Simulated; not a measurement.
**From r2SCAN to G0W0: Ga2O3 (C2/m)**

How far does one-shot GW move the r2SCAN gap of Ga2O3 (C2/m)?

Main program and level: unnamed code; r2SCAN, then G0W0 on it, plane waves, PAW.

**Experimental background.**

- Gap 4.96 eV: direct optical gap from Tauc plot, film annealed at 800 C; UV-Vis transmission and reflection, Tauc plot; film (80 nm PE-ALD film on sapphire, annealed in O2 at 800 C for 15 min) on sapphire (“Investigation of Ga2O3-Based Deep Ultraviolet Photodetectors Using Plasma-Enhanced Atomic Layer Deposition System”, 2020, pmc:7662978).

- Gap 4.88 eV: optical direct gap from Tauc plot; optical transmission, Tauc plot; film (as-deposited 50 nm PLD film, (-201) oriented) on c-plane sapphire (“beta-phase (AlxGa1-x)2O3 thin film with Al composition more than 70%”, 2020, arxiv:2005.05799).

- Gap 4.5 eV: optical absorption edge from ellipsometry; spectroscopic ellipsometry; film (oxidised 75 nm GaSe layer, annealed at 800 C in oxygen) on Al2O3 (“Thin Ga2O3 Layers by Thermal Oxidation of van der Waals GaSe Nanostructures for Ultraviolet Photon Sensing”, 2024, pmc:11320379).

- Gap 5.04 eV: direct optical gap from Tauc plot; UV-vis transmittance; 300 K; film (two-step MBE film, (-201) oriented) on c-sapphire (“Structural and surface characterizations of 2D β-In2Se3/3D β-Ga2O3 heterostructures grown on c-Sapphire substrates by molecular beam epitaxy”, 2024, pmc:10907755).

- Gap 5.01 eV: direct optical gap from Tauc plot, film annealed at 700 C; UV-Vis transmission and reflection, Tauc plot; film (80 nm PE-ALD film on sapphire, annealed in O2 at 700 C for 15 min) on sapphire (“Investigation of Ga2O3-Based Deep Ultraviolet Photodetectors Using Plasma-Enhanced Atomic Layer Deposition System”, 2020, pmc:7662978).

This is a selection; 6 further reports are not listed.

This is a report of a sequence of runs, with most program output left out.

**1. Set-up**

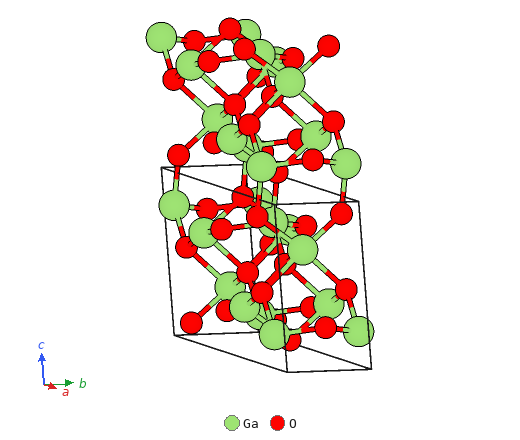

The starting structure, seen slightly off an axis (gallium green, oxygen red). 1×1×2 cells are drawn. This picture shows the conventional cell, with its axes. Some periodic images of atoms are drawn too.

The cell and positions come from the Crystallography Open Database and are kept as given unless a step says otherwise. The default PAW set here is soft_2. Its files were made with PBE.

**2. The r2SCAN band structure**

The cheap functional maps the bands first; the places of the edges decide which points the dearer methods must see.

This step: DFT, r2SCAN, plane waves, PAW.

File input.yaml:

```yaml
crystal:
  lattice:
    - [6.107, -1.51855, 0.0]
    - [6.107, 1.51855, 0.0]
    - [-1.3859888959, 0.0, 5.630008738]
  atoms:
    - { symbol: Ga, position: [0.0905, 0.0905, 0.7946] }
    - { symbol: Ga, position: [0.9095, 0.9095, 0.2054] }
    - { symbol: Ga, position: [0.65866, 0.65866, 0.31402] }
    - { symbol: Ga, position: [0.34134, 0.34134, 0.68598] }
    - { symbol: O, position: [0.1645, 0.1645, 0.1098] }
    - { symbol: O, position: [0.8355, 0.8355, 0.8902] }
    - { symbol: O, position: [0.1733, 0.1733, 0.5632] }
    - { symbol: O, position: [0.8267, 0.8267, 0.4368] }
    - { symbol: O, position: [0.4959, 0.4959, 0.2566] }
    - { symbol: O, position: [0.5041, 0.5041, 0.7434] }
kpoints:
  mp_grid: { grid: [8, 8, 4] }
  band_path:
    path:
      - [[0.0, 0.0, 0.0], [-0.2663944, 0.2663944, 0.0]]
      - [[-0.7336056, -0.2663944, 0.0], [-0.5, -0.5, 0.0], [0.0, 0.0, 0.0], [-0.5, -0.5, 0.5], [-0.74186107, -0.25813893, 0.5]]
      - [[-0.25813893, 0.25813893, 0.5], [0.0, 0.0, 0.5], [0.0, 0.0, 0.0]]
      - [[-0.5, 0.0, 0.5], [0.0, 0.0, 0.0], [-0.5, 0.0, 0.0]]
    npoints: 10
hamiltonian:
  xc: r2scan
scf:
  occupations: { method: fermi_dirac, width: 0.02 }
  n_extra_bands: 7
output:
  eigenvalues: true
  forces: true
  stress: true
  write_density: true
  write_potential: true
  elf: true
  volumetric_format: npy
```

Run with:

```sh
dft run input.yaml --threads 3 --pin off --max-ram 92160MiB --backend cuda --events-out ev --progress --plain --runs-dir out --devices 1 --max-vram 13GiB  # rebuilt from the run's record
```

The job ended after 19 s (1 × NVIDIA H100 80GB HBM3 (shared by 6 runs) with 3 threads of AMD EPYC 7R13 (Zen 3), shared host; peak memory 1.2 GiB).

This step gave:

| Item | Value |
| --- | --- |
| pressure | 1.257 GPa |
| filled bands | 44 |
| gap | 3.085 eV |
| valence top at | k = (-0.548, -0.452, 0.500) |
| conduction bottom at | Γ |
| least direct gap | 3.115 eV |

The gap is indirect, with the least direct gap 0.03 eV higher.

Electronic bands along the path, in eV, zero at the top of the highest nominally filled band:

```csv
point,band 41,band 42,band 43,band 44,band 45,band 46,band 47,band 48
Γ,-0.66,-0.48,-0.28,-0.03,3.08,6.46,7.46,7.61
C,-0.83,-0.75,-0.49,-0.17,6.57,7.31,7.77,7.96
jump to C2,-0.83,-0.75,-0.49,-0.17,6.57,7.31,7.77,7.96
Y2,-0.67,-0.66,-0.42,-0.18,5.25,5.51,6.55,7.41
Γ,-0.66,-0.48,-0.28,-0.03,3.08,6.46,7.46,7.61
M2,-0.62,-0.60,-0.59,-0.01,5.92,6.03,7.04,7.36
D,-1.16,-0.92,-0.89,-0.65,7.76,7.84,8.50,8.93
jump to D2,-1.16,-0.92,-0.89,-0.65,7.76,7.84,8.50,8.93
A,-0.66,-0.62,-0.48,-0.31,5.48,5.59,7.54,8.06
Γ,-0.66,-0.48,-0.28,-0.03,3.08,6.46,7.46,7.61
jump to L2,-1.15,-1.08,-0.76,-0.68,7.74,7.77,8.67,8.88
Γ,-0.66,-0.48,-0.28,-0.03,3.08,6.46,7.46,7.61
V2,-0.75,-0.73,-0.46,-0.17,6.43,7.38,8.08,8.35
```

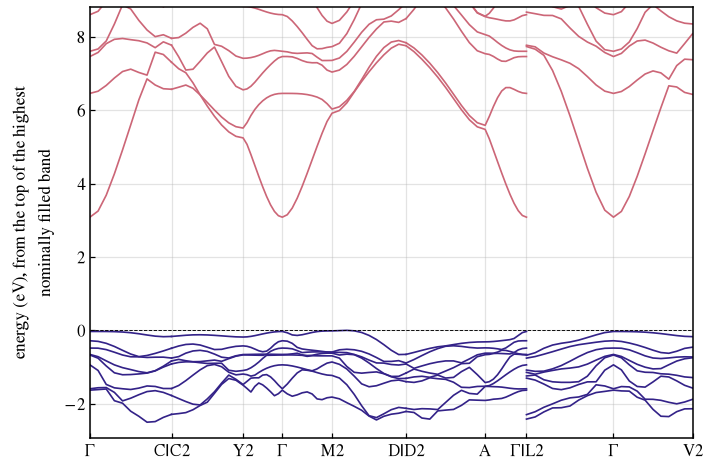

Electronic bands along the path; lines of filled and empty bands in two colours.

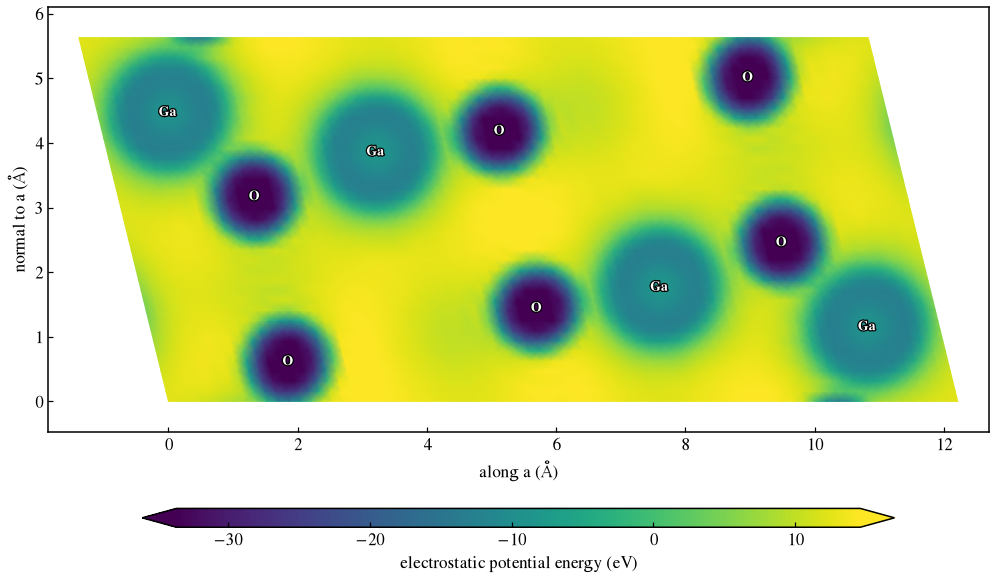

Electrostatic potential energy in the ac plane of the conventional cell at fractional y = 0.000, with atoms of Ga and O within 0.2 Å of it. With pseudopotentials it is smooth inside the atoms' cores, unlike the true potential.

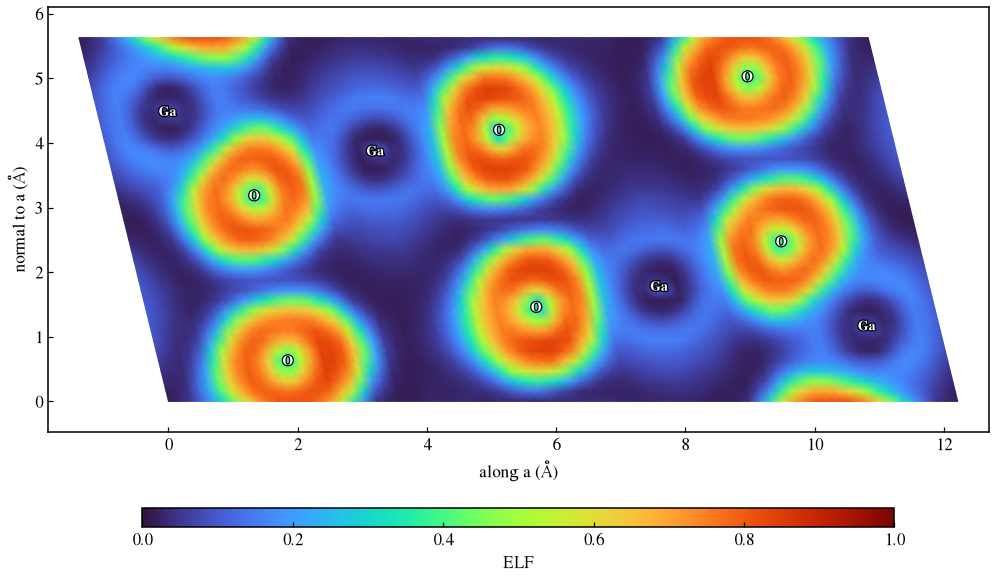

ELF in the ac plane of the conventional cell at fractional y = 0.000, with atoms of Ga and O within 0.2 Å of it. It is the smooth field of the valence electrons, not physical close to the nuclei.

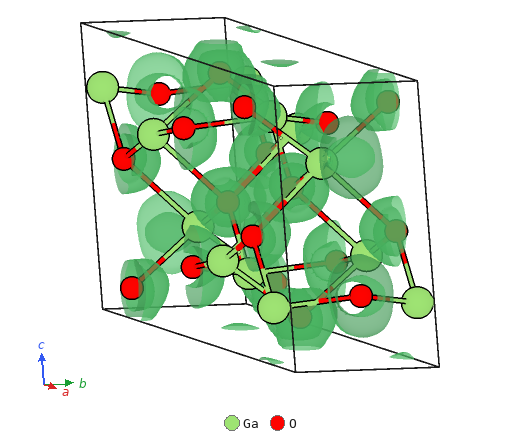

Surface of ELF = 0.77.

**3. G0W0 on the 6×6×4 mesh**

G0W0 replaces the xc potential by the self-energy, built once from these orbitals. Only a window of levels is corrected, while the sums run over the empty bands that the input names.

This step: G0W0 on r2SCAN, plane waves, PAW.

input.yaml, the sections that differ from step 2:

```yaml
kpoints:
  mp_grid: { grid: [6, 6, 4] }
scf:
  occupations: { method: fixed }
gw:
  n_empty_bands: 572
  ecut_chi: 180.0
  qp_bands: [v3, c3]
  qp_kpoints: band_edges
  screening: { model: contour_deformation }
# crystal, hamiltonian: as in step 2
# output: removed
```

Elapsed: 8.7 min, on 1 × NVIDIA H100 80GB HBM3 (shared by 6 runs) with 3 threads; peak memory 5.3 GiB.

Numbers from this step:

```yaml
bands_summed: 616
rpa_eps_infinity_on_this_mesh_eigenvalues: 3.451, 3.554, 3.584
plane_waves_in_the_screening_matrix: 577
q_points_in_the_mesh: 144
g0w0_gap_on_the_mesh: 4.667 eV
k_of_the_valence_top: -0.5, -0.5, -0.5
k_of_the_conduction_bottom: 0, 0, 0
starting_gap_on_the_mesh: 3.100 eV
z_at_the_valence_top: 0.7784
z_at_the_conduction_bottom: 0.8436
least_direct_g0w0_gap_on_the_computed_points: 4.675 eV
```

The gap on the mesh goes from 3.10 eV to 4.67 eV, a correction of +1.57 eV. Between the two edge states, bare exchange in place of the xc potential would open the gap by 9.77 eV, and correlation takes back 8.20 eV.

Limits: finite bands, cutoff and mesh; no spin-orbit coupling. v1 is the top filled band, c1 the lowest empty one. The levels before and after the correction (eV, zero at the valence-band top of each column):

```csv
,conduction bottom,valence top
Kohn-Sham,3.10,0.00
G0W0,4.67,0.00
```

```csv
,level,occupation,energy (eV)
Kohn-Sham,Γ v3,2,-0.468
Kohn-Sham,Γ v2,2,-0.269
Kohn-Sham,Γ v1,2,-0.016
Kohn-Sham,Γ c1,0,3.100
Kohn-Sham,Γ c2,0,6.473
Kohn-Sham,Γ c3,0,7.478
Kohn-Sham,(-0.5 -0.5 -0.5) v3,2,-0.584
Kohn-Sham,(-0.5 -0.5 -0.5) v2,2,-0.576
Kohn-Sham,(-0.5 -0.5 -0.5) v1,2,0.000
Kohn-Sham,(-0.5 -0.5 -0.5) c1,0,5.933
Kohn-Sham,(-0.5 -0.5 -0.5) c2,0,6.046
Kohn-Sham,(-0.5 -0.5 -0.5) c3,0,7.054
G0W0,Γ v3,2,-0.486
G0W0,Γ v2,2,-0.250
G0W0,Γ v1,2,-0.008
G0W0,Γ c1,0,4.667
G0W0,Γ c2,0,8.288
G0W0,Γ c3,0,9.077
G0W0,(-0.5 -0.5 -0.5) v3,2,-0.600
G0W0,(-0.5 -0.5 -0.5) v2,2,-0.561
G0W0,(-0.5 -0.5 -0.5) v1,2,0.000
G0W0,(-0.5 -0.5 -0.5) c1,0,7.764
G0W0,(-0.5 -0.5 -0.5) c2,0,7.861
G0W0,(-0.5 -0.5 -0.5) c3,0,8.878
```

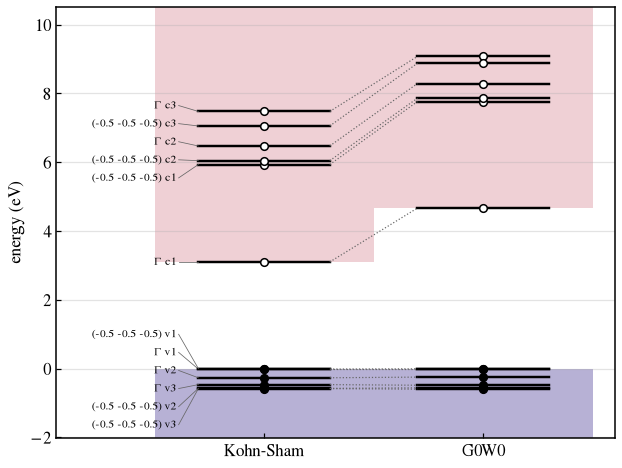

Levels before and after the correction. Shaded: valence and conduction bands. Filled marks are occupied levels, open marks empty ones.

Mean over the mesh in bins of 0.25 1/Å. Static inverse dielectric function, diagonal against length of q+G:

```csv
length of q+G (Å⁻¹),"static inverse dielectric function, diagonal"
0.31,0.303
0.77,0.374
1.01,0.424
1.51,0.528
1.76,0.579
2.25,0.672
2.50,0.714
3.01,0.785
3.26,0.813
3.75,0.857
4.00,0.875
4.50,0.904
4.75,0.917
5.25,0.938
5.50,0.947
6.00,0.962
6.25,0.968
6.75,0.977
```

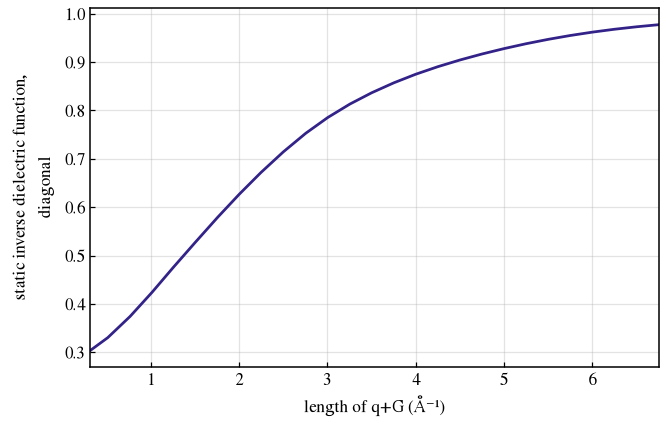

Static inverse dielectric function, diagonal, plotted against length of q+G.

The parts of the quasiparticle energy at the two band edges (eV; QP = start + Σx + Σc − Vxc):

```csv
run,edge,start,Σx,Σc,Vxc,Z,QP
G0W0,valence top,7.76,-27.22,4.56,-21.85,0.78,6.94
G0W0,conduction bottom,10.86,-11.82,-3.65,-16.22,0.84,11.61
```

The mesh misses an edge: the r2SCAN gap is 3.10 eV on it and 3.08 eV over path and its own mesh together. Taking the shift of +1.57 eV as rigid gives 4.65 eV for the zone.

**4. What spin-orbit coupling does to the gap**

The many-body steps leave out spin-orbit coupling, so its effect is taken from a two-component run, with twice the bands.

This step: DFT, r2SCAN with spin-orbit coupling, plane waves, PAW.

input.yaml, the sections that differ from step 3:

```yaml
kpoints:
  mp_grid: { grid: [8, 8, 4] }
  band_path:
    path:
      - [0.0, 0.0, 0.0]
      - [-0.2663944, 0.2663944, 0.0]
      - [-0.7336056, -0.2663944, 0.0]
      - [-0.5, -0.5, 0.0]
      - [-0.5, -0.5, 0.5]
      - [-0.74186107, -0.25813893, 0.5]
      - [-0.25813893, 0.25813893, 0.5]
      - [0.0, 0.0, 0.5]
      - [-0.548372214, -0.451627786, 0.5]
    npoints: 1
scf:
  occupations: { method: fixed }
  n_extra_bands: 14
magnetization:
  noncollinear: true
  spin_orbit: true
output:
  eigenvalues: true
  forces: true
  stress: true
# crystal, hamiltonian: as in step 3
# gw: removed
```

Run time: 17 s. Hardware: 1 × NVIDIA H100 80GB HBM3 (shared by 6 runs) with 3 threads; peak memory 1.2 GiB; 31 s of CPU time.

This step gave:

```yaml
pressure: 1.248 GPa
gap: 3.086 eV
valence_top_at: k = (-0.548, -0.452, 0.500)
conduction_bottom_at: Γ
least_direct_gap: 3.116 eV
```

The gap is that of r2SCAN.

With spin-orbit coupling the r2SCAN gap goes from 3.085 eV to 3.086 eV, a change of +0.001 eV, read at the same corners and edge points and on the mesh. Added to the G0W0 gap, 4.652 eV (4.667 eV on the mesh, less 0.015 eV for edges off it), it gives 4.653 eV.

**5. Outcome**

```json
{
  "r2SCAN gap": "3.08 eV, indirect (only 31 meV under the direct gap)",
  "G0W0 gap on the mesh": "4.67 eV, from k = (-0.500, -0.500, -0.500) to k = Γ",
  "G0W0 gap over the zone (rigid shift)": "4.65 eV",
  "with the spin-orbit change": "4.65 eV",
  "GW settings": "6×6×4 mesh, 572 empty bands, screening to 180 eV",
  "known limits": "not at the basis limit"
}
```

In words: G0W0 changes the gap by +1.57 eV, from 3.10 eV to 4.67 eV on the mesh: the valence edge shifts by −0.82 eV and the conduction edge by +0.75 eV on the run's own scale. Z is 0.78 and 0.84 at the edges, as usual for well-defined quasiparticles. The GW step took 8.7 min, about 28 times the 19 s of the r2SCAN step. Bands and cutoff are finite, so the gap is not at the basis limit. The miss can reach some tenths of an eV and take either sign; the mesh is an error of its own. Against experiment, by G0W0@r2SCAN with the spin-orbit change: the direct gap of 4.68 eV lies −0.28 eV from the measured 4.96 eV (direct, on sapphire, 2020); the direct gap of 4.68 eV lies −0.20 eV from the measured 4.88 eV (direct, on c-plane sapphire, 2020); the gap of 4.65 eV lies +0.15 eV from the measured 4.5 eV (optical, on Al2O3, 2024); the direct gap of 4.68 eV lies −0.36 eV from the measured 5.04 eV (direct, 300 K, on c-sapphire, 2024); the direct gap of 4.68 eV lies −0.33 eV from the measured 5.01 eV (direct, on sapphire, 2020). An exciton line or allowed optical edge lies below the quasiparticle gap by the binding energy; a forbidden edge can push the onset above it. The calculation has static nuclei and no excitons; a measured gap holds zero-point and thermal motion, which mostly lowers it.

[Paths, hosts, dates, memory and timing lines, banners, echoed tables and standing remarks are left out of the program output.]

[Logs are printed without paths, hosts, clocks, repeated set-up lines and the standing remarks that a program may print on its own settings, such as how far it seeks lower states.]

[Runs of the session that timed out or met a known fault of the program may be left out.]

[Cells called generated may have been cut or substituted from an entry of the Crystallography Open Database or the Materials Project.]

[Hosts, paths, dates, database ids (printed as entryN), source tags and the programs' standing remarks are cut or masked in the printed files.]
